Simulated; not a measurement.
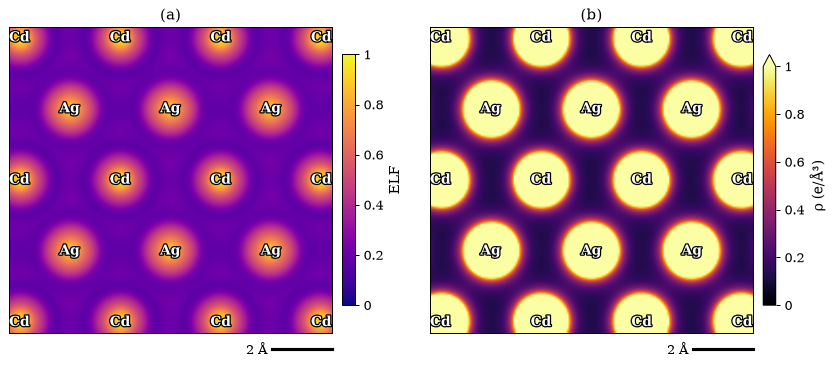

Figure 1: CdAg. (a) electron localisation function; (b) valence pseudo-density on the (011̄) plane of the conventional cell.

Space group Pm-3m; computed pressure about 4 GPa in this cell; computed without spin polarisation.

The calculation used DFT PBE, scalar-relativistic, plane waves, PAW.

In a PAW calculation such maps are meaningful between the atoms, not at the nuclei.

```
Cd Ag
1.0
     3.33000    0.00000    0.00000
     0.00000    3.33000    0.00000
     0.00000    0.00000    3.33000
Cd Ag
1 1
Direct
  0.50000 0.50000 0.50000
  0.00000 0.00000 0.00000
```

> Describe what can be read from this map.

The plane passes through Cd and Ag nuclei. Cd–Ag (2.88 Å): the density is about 0.22 e/Å³ at the midpoint; the ELF is about 0.20 at the midpoint; no shared electron pair shows on this line. Between the atoms the lowest density in this plane is 0.13 e/Å³. The features right at Cd and Ag lie inside the PAW spheres, where the map follows smoothed inner orbitals and isn't to be read closely.

> Metal or insulator at this level of theory?

It is metallic or semimetallic at this level of theory: no gap opens.

The PBE single point behind this (2 atoms in its input) needed 7.7 s on one thread (processor not recorded). Launch command: `dft run input.yaml --threads 1 --pin off --max-ram 2560MiB --backend cpu --events-out ev --progress --plain --runs-dir out`. The program was a development build.
